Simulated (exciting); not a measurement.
# Core excitons at the S K edge of Ag3SI, part 2 of 2

Wanted: the near-edge spectrum and the bound core excitons at the S K edge of Ag3SI.

exciting sodium; X-ray absorption, core-level Bethe-Salpeter equation, exchange and statically screened direct term, Tamm-Dancoff, all-electron LAPW+lo LDA.

So far. Step 3 (A richer basis for the empty states): Against the first ground state the total energy moves by -8 meV an atom and the gap by 0.00 eV.

### Step 4. Screening, kernels and BSE for S atom 5

The absorber has 6 Ag at 2.44 Å (octahedral, site symmetry m-3m).

Input file input.xml:

```
<input>
  <title>Ag3SI</title>
  <structure speciespath="." autormt="false" epslat="1.0e-5">
    <crystal>
      <basevect>9.2407607477 0.0000000000 0.0000000000</basevect>
      <basevect>0.0000000000 9.2407607477 0.0000000000</basevect>
      <basevect>0.0000000000 0.0000000000 9.2407607477</basevect>
    </crystal>
    <species speciesfile="I.xml" rmt="2.300">
      <atom coord="0.0000000000 0.0000000000 0.0000000000"/>
    </species>
    <species speciesfile="Ag.xml" rmt="2.240">
      <atom coord="0.5000000000 0.0000000000 0.5000000000"/>
      <atom coord="0.0000000000 0.5000000000 0.5000000000"/>
      <atom coord="0.5000000000 0.5000000000 0.0000000000"/>
    </species>
    <species speciesfile="S.xml" rmt="2.242">
      <atom coord="0.5000000000 0.5000000000 0.5000000000"/>
    </species>
  </structure>
  <groundstate do="skip" xctype="LDA_PW" ngridk="3 3 3" rgkmax="7" gmaxvr="14" nempty="8" swidth="0.001" maxscl="100" epsengy="1e-5"/>
  <xs xstype="BSE" ngridk="3 3 3" ngridq="3 3 3" vkloff="0.097 0.273 0.493" rgkmax="7" nempty="44" gqmax="3" lmaxapwwf="5" lmaxemat="2" broad="0.01654" tevout="true">
    <energywindow intv="87.454 89.071" points="439"/>
    <screening screentype="full" nempty="72"/>
    <BSE xas="true" xasspecies="3" xasatom="1" xasedge="K" bsetype="singlet" nstlxas="1 40"/>
    <qpointset>
      <qpoint>0 0 0</qpoint>
    </qpointset>
    <plan>
      <doonly task="xsgeneigvec"/>
      <doonly task="writepmatxs"/>
      <doonly task="scrgeneigvec"/>
      <doonly task="scrwritepmat"/>
      <doonly task="screen"/>
      <doonly task="scrcoulint"/>
      <doonly task="exccoulint"/>
    </plan>
  </xs>
</input>
```

Input file input.xml for the last start (plan only):

```
  <plan>
    <doonly task="bse"/>
  </plan>
```

Launch:

```
$ OMP_NUM_THREADS=1 mpirun -n 4 exciting
$ OMP_NUM_THREADS=4 exciting
```

Numbers of over 12 decimals in the logs are rounded to 6 here.

Log:

```text
| EXCITING SODIUM started for task xsgeneigvec ( 301)                          =
One-shot GS runs for BSE calculations
One-shot GS runs for k+qmt/2 grids
Info(xsgeneigvec): Generating eigenvectors for Q-point      1
Info(xsgeneigvec): Generation of eigenvectors finished
| EXCITING SODIUM started for task writepmatxs ( 320)                          =
Info(writepmatxs): Momentum matrix elements finished
| EXCITING SODIUM started for task scrgeneigvec ( 401)                         =
One-shot GS runs for BSE calculations
One-shot GS runs for k+qmt/2 grids
Info(xsgeneigvec): Generating eigenvectors for Q-point      1
Using screening GS parameters.
Info(xsgeneigvec): Generation of eigenvectors finished
| EXCITING SODIUM started for task scrwritepmat ( 420)                         =
Info(writepmatxs): Momentum matrix elements finished
Info(scrwritepmat): Momentum matrix elements for screening finished
| EXCITING SODIUM started for task screen ( 430)                               =
Info(screenlauncher): Calculating screening for unshifted q-grid.
Info(screenlauncher): Number of q points:       4
Info(screenlauncher): lowest (partially)  unoccupied state:     41
Info(screenlauncher): highest (partially) occupied state  :     40
Info(screenlauncher): number of occupied states considered:   40
Info(screenlauncher): number of unoccupied states considered:   73
Info(screenlauncher): Starting loop over q-points
Info(screenlauncher): Screening for unshifted q-grid finished
Info(screenlauncher): Screening finished
| EXCITING SODIUM started for task scrcoulint ( 440)                           =
Info(scrcoulintlauncher): Setting up screened Coulomb interaction matrix W.
Info(scrcoulintlauncher): Using momentum transfer vectors from list :   1 to  1
Info(scrcoulintlauncher): Calculating screened Coulomb interaction matrix W
Info(scrcoulintlauncher): Momentum transfer list index: iqmt=  1
Info(scrcoulintlauncher): Momentum transfer: vqmtl=   0.000   0.000   0.000
Info(scrcoulintlauncher): Calculating RR block of W
Info(scrcoulint): Inspecting occupations...
Info(setranges_modxs): Number of non-reduced k-points:       27
Info(setranges_modxs): Number of states considered:       85
Info(setranges_modxs): Number of (partially) occupied states:       10
Info(setranges_modxs): Highest (partially) occupied states:       40
Info(setranges_modxs): Number of (partially) unoccupied states:       45
Info(setranges_modxs): Lowest (partially) unoccupied states:       41
Info(scrcoulint): Selecting transitions...
Info(select_transitions): Inspecting transitions in the  band interval:
  lowest occupied state:   1
  highest occupied state:   2
  lowest unoccupied state:  41
  highest unoccupied state:  80
  Opening gap with a scissor of:      0.000/H      0.000/eV
Info(select_transitions): Number of participating transitions:    2160
Info(scrcoulint): Size of file SCCLI will be about     0.036049 GB
Info(scrcoulint): Using q-grid
Info(scrcoulint): Number of reduced q-points:      4
Info(scrcoulint): Number of non-reduced q-points:     27
Info(scrcoulint): Calculating W(G1,G2,qr) fourier coefficients
Info(scrcoulint): Calculating W matrix elements
Info(scrcoulintlauncher): Screened coulomb interaction finished for iqmt=   1
| EXCITING SODIUM started for task exccoulint ( 441)                           =
Info(exccoulintlauncher): Setting up exchange interaction matrix V.
Info(exccoulintlauncher): Using momentum transfer vectors from list :   1 to  1
Info(exccoulintlauncher):Calculating exchange interaction matrix V
Info(exccoulintlauncher): Momentum transfer list index: iqmt=  1
Info(exccoulintlauncher): Momentum transfer: vqmtl=   0.000   0.000   0.000
Info(exccoulintlauncher): Calculating RR block of V
Info(exccoulint): Inspecting occupations...
Info(setranges_modxs): Number of non-reduced k-points:       27
Info(setranges_modxs): Number of states considered:       85
Info(setranges_modxs): Number of (partially) occupied states:       10
Info(setranges_modxs): Highest (partially) occupied states:       40
Info(setranges_modxs): Number of (partially) unoccupied states:       45
Info(setranges_modxs): Lowest (partially) unoccupied states:       41
Info(exccoulint): Selecting transitions...
Info(select_transitions): Inspecting transitions in the  band interval:
  lowest occupied state:   1
  highest occupied state:   2
  lowest unoccupied state:  41
  highest unoccupied state:  80
  Opening gap with a scissor of:      0.000/H      0.000/eV
Info(select_transitions): Number of participating transitions:    2160
Info(exccoulint): Size of file EXCLI will be about     0.036049 GB
Info(exccoulint): Generating plane wave matrix elements for momentum transfer iqmt=   1
  Timing (in seconds)	   :     412.711
Info(exccoulint): Generating V matrix elements
Info(exccoulint): Zeroing Coulomb potential at G+qmt index:  1
Info(exccoulintlauncher): Exchange interaction finished for iqmt=   1
| EXCITING SODIUM started for task bse ( 445)                                  =
Info(bselauncher): Init time:    0.890411
Info(bselauncher): Setting up and diagonalizing BSE Hamiltonian.
Info(bselauncher): Using momentum transfer vectors from list :   1 to  1
Info(bselauncher): Distributing qmt-points over   1 processes.
Info(bselauncher): BSE type: singlet
Info(bselauncher): Momentum transfer list index: iqmt=  1
Info(bselauncher): Momentum transfer: vqmtl=   0.000   0.000   0.000
Info(bse): Inspecting occupations...
Info(setranges_modxs): Number of non-reduced k-points:       27
Info(setranges_modxs): Number of states considered:       85
Info(setranges_modxs): Number of (partially) occupied states:       10
Info(setranges_modxs): Highest (partially) occupied states:       40
Info(setranges_modxs): Number of (partially) unoccupied states:       45
Info(setranges_modxs): Lowest (partially) unoccupied states:       41
Info(select_transitions): Inspecting transitions in the  band interval:
  lowest occupied state:   1
  highest occupied state:   2
  lowest unoccupied state:  41
  highest unoccupied state:  80
  Opening gap with a scissor of:      0.000/H      0.000/eV
Info(select_transitions): Number of participating transitions:    2160
Info(bse): Selecting transitions...
Info(bse):bsegap (eV):  2392.090213
Info(bse): Assembling BSE matrix
  RR/RA blocks of global BSE-Hamiltonian:
  Size of the Hamiltonian:    2160
  Number of k-points:      27
  Distributing matrix to   1 processes
  Local matrix shape   2160 x  2160
Info(bse): max local RAM needed for BSE matrices ~     0.069523 GB
Info(setup_bse_block): Setting up RR part of hamiltonian
Info(setup_bse_block): Singlet spin state
Info(bse): Diagonalizing RR Hamiltonian (TDA)
Info(bse): Invoking Lapack routine ZHEEVR
      2160 eigen solutions found in the interval:
         i1=       1 i2=    2160
Info(bse): Writing excition energies and oscillator strengths to text file.
Info(makespectrum_dist): Making spectrum using formula for coupling with time reversed AR basis.
Info(makespectrum_dist): Using formalism for vanishing momentum transfer.
Info(writederived): Writing quantities derived from the macroscopic dielectric function.
Info(bselauncher): Spectrum finished for iqmt=  1
Info(bselauncher): All done for BSE type singlet
```

Wall time 10 min (4 MPI ranks of Arm Neoverse V2, shared host).

Wall time by task: xsgeneigvec 7 s, writepmatxs 5.8 s, scrgeneigvec 4.8 s, scrwritepmat 4 s, screen 49 s, scrcoulint 1.7 min, exccoulint 7 min, bse 6 s.

The S K spectrum of S atom 5 (energy from the Kohn–Sham onset, core level to the lowest empty state found on the meshes used, 2391.74 eV; the ground-state mesh sets it, and the shifted mesh has its lowest transition 0.35 eV above it; Im ε scaled to the maximum of the singlet run; cut below the end of the band set):

| E (eV) | Im ε |
| --- | --- |
| -3.0 | 0.02 |
| -2.0 | 0.03 |
| -1.0 | 0.06 |
| 0.0 | 0.18 |
| 1.0 | 0.63 |
| 2.0 | 1.00 |
| 3.0 | 0.70 |
| 4.0 | 0.67 |
| 5.0 | 0.33 |
| 6.0 | 0.27 |
| 7.0 | 0.28 |
| 8.0 | 0.22 |
| 9.0 | 0.32 |
| 10.0 | 0.29 |
| 11.0 | 0.27 |
| 12.0 | 0.32 |
| 13.0 | 0.28 |
| 14.0 | 0.21 |
| 15.0 | 0.16 |
| 16.0 | 0.13 |
| 17.0 | 0.17 |
| 18.0 | 0.18 |
| 19.0 | 0.19 |

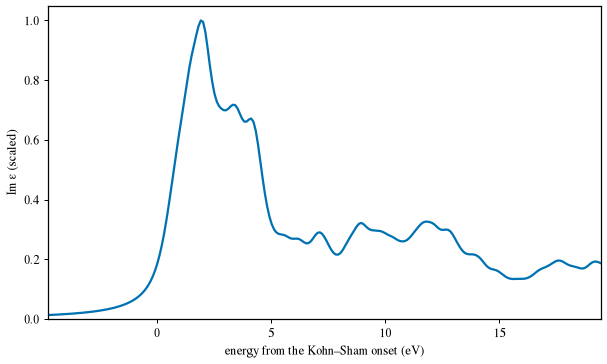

The S K edge of S atom 5.

Maxima (height): 1.9 eV (1.00), 3.3 eV (0.72), 7.1 eV (0.29), 8.9 eV (0.32), 11.9 eV (0.33) and 17.6 eV (0.20).

The Hamiltonian has 2160 rows. The lowest groups of eigenvalues and the brightest ones, on the scale above (the program counts from the shifted mesh's onset, 0.35 eV higher). Core spinors bring spin-forbidden partners, so dark means forbidden by spin or by symmetry, and the shifted mesh splits states that symmetry would keep together:

| energy (eV) | states within 10 meV | relative strength |
| --- | --- | --- |
| -0.046 | 2 | 0.0072 |
| 0.242 | 2 | 0.088 |
| 0.490 | 2 | 0.034 |
| 0.593 | 2 | 0.42 |
| 0.697 | 2 | 0.031 |
| 0.809 | 2 | 0.081 |
| 0.940 | 2 | 0.64 |
| 1.462 | 2 | 0.77 |
| 1.919 | 2 | 0.70 |
| 2.036 | 2 | 0.53 |
| 2.063 | 2 | 1.00 |
| 2.463 | 2 | 0.46 |
| 3.446 | 2 | 0.69 |

### Step 5. Independent particles

Changes to input.xml since step 4:

```diff
@@ -24,3 +24,3 @@
     <screening screentype="full" nempty="72"/>
-    <BSE xas="true" xasspecies="3" xasatom="1" xasedge="K" bsetype="singlet" nstlxas="1 40"/>
+    <BSE xas="true" xasspecies="3" xasatom="1" xasedge="K" bsetype="IP" nstlxas="1 40"/>
     <qpointset>
@@ -29,9 +29,3 @@
     <plan>
-      <doonly task="xsgeneigvec"/>
-      <doonly task="writepmatxs"/>
-      <doonly task="scrgeneigvec"/>
-      <doonly task="scrwritepmat"/>
-      <doonly task="screen"/>
-      <doonly task="scrcoulint"/>
-      <doonly task="exccoulint"/>
+      <doonly task="bse"/>
     </plan>
```

Launch:

```
$ OMP_NUM_THREADS=4 exciting
```

Log:

```text
| EXCITING SODIUM started for task bse ( 445)                                  =
Info(bselauncher): Init time:    0.886132
Info(bselauncher): Setting up and diagonalizing BSE Hamiltonian.
Info(bselauncher): Using momentum transfer vectors from list :   1 to  1
Info(bselauncher): Distributing qmt-points over   1 processes.
Info(bselauncher): BSE type: IP
Info(bselauncher): Momentum transfer list index: iqmt=  1
Info(bselauncher): Momentum transfer: vqmtl=   0.000   0.000   0.000
Info(bse): Inspecting occupations...
Info(setranges_modxs): Number of non-reduced k-points:       27
[...]
highest unoccupied state:  80
  Opening gap with a scissor of:      0.000/H      0.000/eV
Info(select_transitions): Number of participating transitions:    2160
Info(bse): Selecting transitions...
Info(bse):bsegap (eV):  2392.090213
Info(bse): IP requested, nothing much to do
Info(bse): Writing excition energies and oscillator strengths to text file.
Info(makespectrum_dist): Making spectrum using formula for coupling with time reversed AR basis.
Info(makespectrum_dist): Using formalism for vanishing momentum transfer.
Info(writederived): Writing quantities derived from the macroscopic dielectric function.
Info(bselauncher): Spectrum finished for iqmt=  1
Info(bselauncher): All done for BSE type IP
```

Run time: 1.5 s. Hardware: 4 threads.

Maxima (height): 3.2 eV (0.52), 4.9 eV (0.73), 7.6 eV (0.35), 10.3 eV (0.33) and 13.3 eV (0.43); 1 lower ones aren't listed. Against the singlet run the r.m.s. difference is 55 %. Moving the earlier curve by +1.6 eV leaves 32 %. The highest maximum lies at 4.9 eV (0.73), against 1.9 eV (1.00).

### Step 6. Exchange alone

Changes to input.xml since step 5:

```diff
@@ -24,3 +24,3 @@
     <screening screentype="full" nempty="72"/>
-    <BSE xas="true" xasspecies="3" xasatom="1" xasedge="K" bsetype="IP" nstlxas="1 40"/>
+    <BSE xas="true" xasspecies="3" xasatom="1" xasedge="K" bsetype="RPA" nstlxas="1 40"/>
     <qpointset>
```

Launch:

```
$ OMP_NUM_THREADS=4 exciting
```

Log:

```text
| EXCITING SODIUM started for task bse ( 445)                                  =
Info(bselauncher): Init time:    0.884487
Info(bselauncher): Setting up and diagonalizing BSE Hamiltonian.
Info(bselauncher): Using momentum transfer vectors from list :   1 to  1
Info(bselauncher): Distributing qmt-points over   1 processes.
Info(bselauncher): BSE type: RPA
Info(bselauncher): Momentum transfer list index: iqmt=  1
Info(bselauncher): Momentum transfer: vqmtl=   0.000   0.000   0.000
Info(bse): Inspecting occupations...
Info(setranges_modxs): Number of non-reduced k-points:       27
[...]
Info(setup_bse_block): Setting up RR part of hamiltonian
Info(setup_bse_block): Using RPA approximation
Info(bse): Diagonalizing RR Hamiltonian (TDA)
Info(bse): Invoking Lapack routine ZHEEVR
      2160 eigen solutions found in the interval:
         i1=       1 i2=    2160
Info(bse): Writing excition energies and oscillator strengths to text file.
Info(makespectrum_dist): Making spectrum using formula for coupling with time reversed AR basis.
Info(makespectrum_dist): Using formalism for vanishing momentum transfer.
Info(writederived): Writing quantities derived from the macroscopic dielectric function.
Info(bselauncher): Spectrum finished for iqmt=  1
Info(bselauncher): All done for BSE type RPA
```

The job ended after 6 s (4 threads).

Maxima (height): 3.2 eV (0.52), 4.9 eV (0.73), 7.6 eV (0.35), 10.3 eV (0.33) and 13.3 eV (0.43); 1 lower ones aren't listed. The spectrum is that of the independent-particle run within 1 %.

### Step 7. A changed run

In this try the input is made faulty on purpose, to show what that does.

Changes to input.xml since step 6:

```diff
@@ -23,4 +23,4 @@
     <energywindow intv="87.454 89.071" points="439"/>
-    <screening screentype="full" nempty="72"/>
-    <BSE xas="true" xasspecies="3" xasatom="1" xasedge="K" bsetype="RPA" nstlxas="1 40"/>
+    <screening screentype="full" nempty="3"/>
+    <BSE xas="true" xasspecies="3" xasatom="1" xasedge="K" bsetype="singlet" nstlxas="1 40"/>
     <qpointset>
@@ -29,3 +29,6 @@
     <plan>
-      <doonly task="bse"/>
+      <doonly task="scrgeneigvec"/>
+      <doonly task="scrwritepmat"/>
+      <doonly task="screen"/>
+      <doonly task="scrcoulint"/>
     </plan>
```

Input file input.xml for the last start (plan only):

```
  <plan>
    <doonly task="bse"/>
  </plan>
```

Launch:

```
$ OMP_NUM_THREADS=1 mpirun -n 4 exciting
$ OMP_NUM_THREADS=4 exciting
```

Log:

```text
| EXCITING SODIUM started for task scrgeneigvec ( 401)                         =
One-shot GS runs for BSE calculations
One-shot GS runs for k+qmt/2 grids
Info(xsgeneigvec): Generating eigenvectors for Q-point      1
Using screening GS parameters.
Info(xsgeneigvec): Generation of eigenvectors finished
| EXCITING SODIUM started for task scrwritepmat ( 420)                         =
Info(writepmatxs): Momentum matrix elements finished
Info(scrwritepmat): Momentum matrix elements for screening finished
| EXCITING SODIUM started for task screen ( 430)                               =
[...]
Info(setup_bse_block): Setting up RR part of hamiltonian
Info(setup_bse_block): Singlet spin state
Info(bse): Diagonalizing RR Hamiltonian (TDA)
Info(bse): Invoking Lapack routine ZHEEVR
      2160 eigen solutions found in the interval:
         i1=       1 i2=    2160
Info(bse): Writing excition energies and oscillator strengths to text file.
Info(makespectrum_dist): Making spectrum using formula for coupling with time reversed AR basis.
Info(makespectrum_dist): Using formalism for vanishing momentum transfer.
Info(writederived): Writing quantities derived from the macroscopic dielectric function.
Info(bselauncher): Spectrum finished for iqmt=  1
Info(bselauncher): All done for BSE type singlet
```

It took 2.2 min on 4 MPI ranks.

The input has a fault: far too few empty states in the screening. The spectrum differs from the singlet run by 50 % r.m.s. Moving the earlier curve by -0.8 eV leaves 27 %. The highest maximum lies at 1.1 eV (1.45), against 1.9 eV (1.00). The first bright state moves from 0.24 to 0.10 eV. Too few states underscreen, so the attraction is too strong.

| E (eV) | first run | this run |
| --- | --- | --- |
| -3.0 | 0.02 | 0.03 |
| -2.0 | 0.03 | 0.06 |
| -1.0 | 0.06 | 0.13 |
| 0.0 | 0.18 | 0.50 |
| 1.0 | 0.63 | 1.40 |
| 2.0 | 1.00 | 0.76 |
| 3.0 | 0.70 | 0.63 |
| 4.0 | 0.67 | 0.47 |
| 5.0 | 0.33 | 0.22 |
| 6.0 | 0.27 | 0.22 |
| 7.0 | 0.28 | 0.24 |
| 8.0 | 0.22 | 0.20 |
| 9.0 | 0.32 | 0.28 |
| 10.0 | 0.29 | 0.24 |
| 11.0 | 0.27 | 0.24 |
| 12.0 | 0.32 | 0.27 |
| 13.0 | 0.28 | 0.21 |
| 14.0 | 0.21 | 0.17 |
| 15.0 | 0.16 | 0.13 |
| 16.0 | 0.13 | 0.11 |
| 17.0 | 0.17 | 0.16 |
| 18.0 | 0.18 | 0.15 |
| 19.0 | 0.19 | 0.16 |

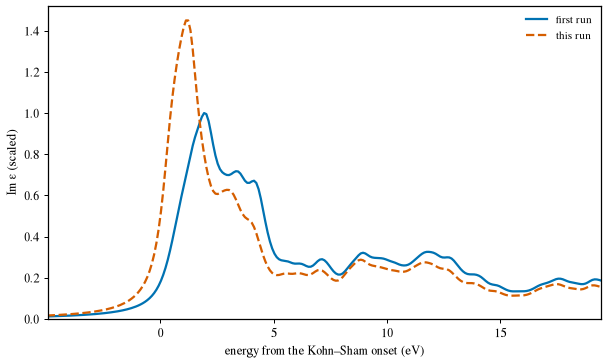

This run beside the first singlet run.

### Step 8. From independent particles to the full kernel

| level | curve passes 0.15 (eV) | highest maximum (eV) | its height |
| --- | --- | --- | --- |
| IP | 1.1 | 4.9 | 0.73 |
| RPA | 1.1 | 4.9 | 0.73 |
| singlet | -0.1 | 1.9 | 1.00 |

| E (eV) | IP | RPA | singlet |
| --- | --- | --- | --- |
| -3.0 | 0.01 | 0.01 | 0.02 |
| -2.0 | 0.02 | 0.02 | 0.03 |
| -1.0 | 0.02 | 0.02 | 0.06 |
| 0.0 | 0.05 | 0.05 | 0.18 |
| 1.0 | 0.14 | 0.14 | 0.63 |
| 2.0 | 0.30 | 0.29 | 1.00 |
| 3.0 | 0.49 | 0.49 | 0.70 |
| 4.0 | 0.53 | 0.53 | 0.67 |
| 5.0 | 0.72 | 0.72 | 0.33 |
| 6.0 | 0.40 | 0.40 | 0.27 |
| 7.0 | 0.29 | 0.29 | 0.28 |
| 8.0 | 0.29 | 0.29 | 0.22 |
| 9.0 | 0.29 | 0.29 | 0.32 |
| 10.0 | 0.32 | 0.32 | 0.29 |
| 11.0 | 0.29 | 0.29 | 0.27 |
| 12.0 | 0.36 | 0.36 | 0.32 |
| 13.0 | 0.41 | 0.41 | 0.28 |
| 14.0 | 0.34 | 0.34 | 0.21 |
| 15.0 | 0.27 | 0.27 | 0.16 |
| 16.0 | 0.19 | 0.19 | 0.13 |
| 17.0 | 0.21 | 0.21 | 0.17 |
| 18.0 | 0.25 | 0.25 | 0.18 |
| 19.0 | 0.23 | 0.23 | 0.19 |

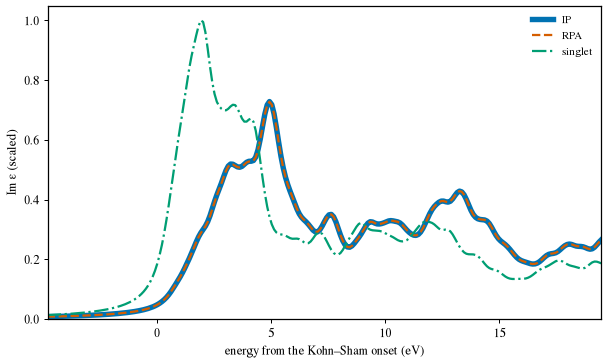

The spectrum at each level.

### Step 9. Summary of results

- absorber and edge: S K, atom 5
- surroundings: 6 Ag at 2.44 Å (octahedral, site symmetry m-3m)
- first bright state: 0.24 eV from the Kohn–Sham onset, on this mesh
- highest maximum: 1.9 eV
- cost of the BSE run: 10 min on 4 MPI ranks of Arm Neoverse V2, shared host; the last task ran on as many threads

**Reading.** Is a core exciton bound? Undecided on this mesh: the first bright state (over 5 % of the brightest) lies at 0.24 eV from the Kohn–Sham onset and at -0.10 eV from the lowest bare transition of its own mesh; weaker or dark states reach down to -0.05 eV. Exchange alone changes the independent-particle spectrum by 0.1 % r.m.s. With 27 k points the binding energies are rough, and fine structure above the first lines is partly noise of the mesh. The kernel cutoff is low for a compact core orbital, so the effect of exchange is a lower bound. The zero comes from the unshifted 3×3×3 ground-state mesh; it is exact only where the band minimum lies on that mesh. The Kohn–Sham onset, 2392 eV, is no photon energy (tabulated edge of the element: 2472 eV): the scale needs a rigid shift. No quasiparticle correction widens the gap or stretches the bands. Vibrations and energy-dependent lifetimes are left out. The structure is a published determination, not relaxed.

[Banner, clock and machine lines of the logs are left out without a mark of their own.]

[Logs are printed without paths, hosts, clocks, repeated set-up lines and the standing remarks that a program may print on its own settings, such as how far it seeks lower states.]

[Hosts, paths, dates, database ids (printed as entryN), source tags and the programs' standing remarks are cut or masked in the printed files.]
